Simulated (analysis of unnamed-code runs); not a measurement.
# Levels of Ti_In in a monolayer of InSe

Ti on an In site (Ti_In) in a single layer of InSe, cut from the C2/m crystal, in a cell of 32 atoms before the defect (LDA). Dots mark filled levels, one electron each.

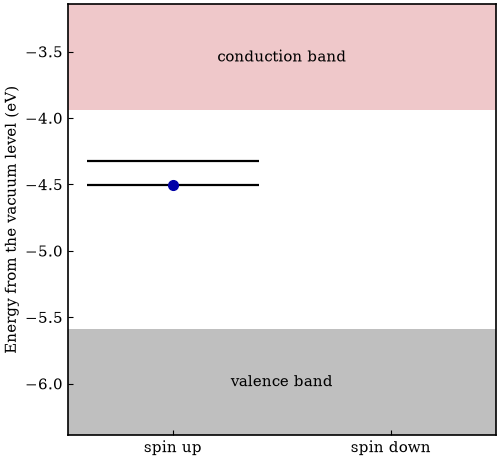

The host's gap runs from 5.59 to 3.94 eV below the vacuum, so it is 1.65 eV wide. Gaps by LDA fall short of measured ones as a rule, and spin–orbit coupling, left out here, shifts the band edges too. More than 0.15 eV from its edges the defect has one filled level, 1.08 eV (spin up) above the valence edge, and one empty one, 1.26 eV (spin up) above the valence edge. With a total moment of 1 μB the two spins have different levels. The neutral defect costs 0.17 eV under In-rich and −0.52 eV under Se-rich conditions, with Ti taken from the pure element. Two more levels (two empty) lie closer to the band edges and are left out, since in such a cell they can't be told from the host's. The layer was cut from the bulk crystal; whether it can stand alone isn't tested. These are one-particle levels of the neutral defect at the zone centre; they show where charge could go, not at which Fermi level the charge changes.

Unless a measurement is named, the values are calculated.

Measured cost of this study's runs, whether or not they are used above (cutoff 420 eV), all on 4 threads of Arm Neoverse V1, shared host:

| run | level | formula | atoms | k-mesh | runs | wall time |
| --- | --- | --- | --- | --- | --- | --- |
| cell relaxation | LDA | InSe | 4 | 9×9×1 | 1 | 75 s |
| SCF | LDA | InSe | 32 | 1×2×1 | 1 | 26 s |
| relaxation of atoms | LDA | InSe | 32 | 1×2×1 | 1 | 2.1 min |
| SCF and bands | LDA | InSe | 4 | 4×4×1 | 1 | 11 s |
| relaxation of atoms | LDA, spin-polarised | TiIn15Se16 | 32 | 1×2×1 | 2 | 13 to 15 min each |
| SCF | LDA, spin-polarised | TiIn15Se16 | 32 | 1×2×1 | 2 | 12 to 13 min each |
